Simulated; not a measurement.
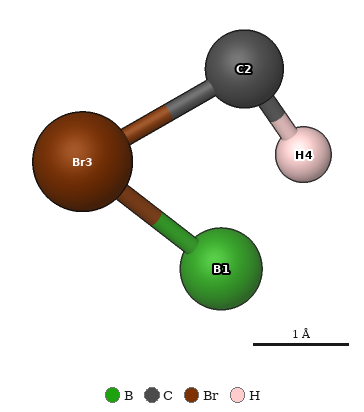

Figure 1. The input geometry (ball-and-stick view, seen at a tilt; atoms are numbered from 1 in the order of the input). Bond lengths as drawn: Br–C 1.99 Å, B–Br 2.04 Å and C–H 1.20 Å.

**Single-point calculation, with input and output: CHBBr**

System: CHBBr, multiplicity 2.
Method: UKS B3LYP-D4/def2-TZVPP.

The geometry comes from this level: PBE0-D4/def2-TZVP.

Input file:
```yaml
crystal:
  periodic: [false, false, false]
  atoms:
    - {symbol: B, position_ang: [-0.867815, 0.761412, -0.206672]}
    - {symbol: C, position_ang: [0.922474, -0.500420, -0.183310]}
    - {symbol: Br, position_ang: [-0.464191, -0.625319, 1.236428]}
    - {symbol: H, position_ang: [0.409532, 0.364328, -0.846435]}
basis:
  gaussian: {orbitals: def2-TZVPP}
magnetization: {spin_polarized: true, initial_magnetization: 1}
hamiltonian: {xc: {name: B3LYP}, dispersion: d4}
```

Command:
```bash
dft run in.yaml --threads 2 --pin off --events-out ev --progress --plain --max-ram 4352MiB
```

Log:
```
Functional definition: B3LYP
  name "B3LYP"
  cite "Stephens, Devlin, Chabalowski & Frisch, J. Phys. Chem. 98, 11623 (1994) doi:10.1021/j100096a001"
  cite "Becke, Phys. Rev. A 38, 3098 (1988) doi:10.1103/PhysRevA.38.3098"
  cite "Lee, Yang & Parr, Phys. Rev. B 37, 785 (1988) doi:10.1103/PhysRevB.37.785"
  cite "Vosko, Wilk & Nusair, Can. J. Phys. 58, 1200 (1980) doi:10.1139/p80-159"
  parameter a0 = 0.2
  parameter ax = 0.72
  parameter ac = 0.81
  exchange = (1 - a0 - ax)*slater_x + ax*b88_x + a0*exact_x
  correlation = (1 - ac)*vwn_rpa_c + ac*lyp_c
821 factors; their error is unknown
mean field evaluation 1: about -71763.3985 eV, gradient 3.3e1 eV
mean field evaluation 2: about -71738.3174 eV, gradient 6.4e1 eV
mean field evaluation 4: about -71768.7898 eV, gradient 9.6e0 eV
mean field evaluation 8: about -71769.3654 eV, gradient 1.8e-1 eV
mean field evaluation 16: about -71769.7084 eV, gradient 4.3e-3 eV
mean field -71769.70844030 eV, -2637.4881379256 hartree, gradient 2.3e-5 eV, S^2 0.756426; 1 other end points of the search recorded, 0 dependent functions left out
reference -71769.70864964 eV, -2637.4881456184 hartree; 24, 23 occupied and 100, 101 virtual orbitals, 821 factors
Total energy: -71769.85050792 eV, -2637.4933588141 hartree
```

Results in brief:

| quantity | value |
| --- | --- |
| outcome | converged |
| total energy | −71769.8505 eV |
| mean-field energy | −71769.7086 eV |
| dispersion energy | −0.1419 eV |
| ⟨S²⟩ | 0.756 |
| SCF solution under orbital rotations | stable |
| hardware | 2 threads of Arm Neoverse V2, 23 GiB of memory available, shared host |
| wall time | 3.6 s (CPU time 6.9 s) |
| peak memory | 0.25 GiB |
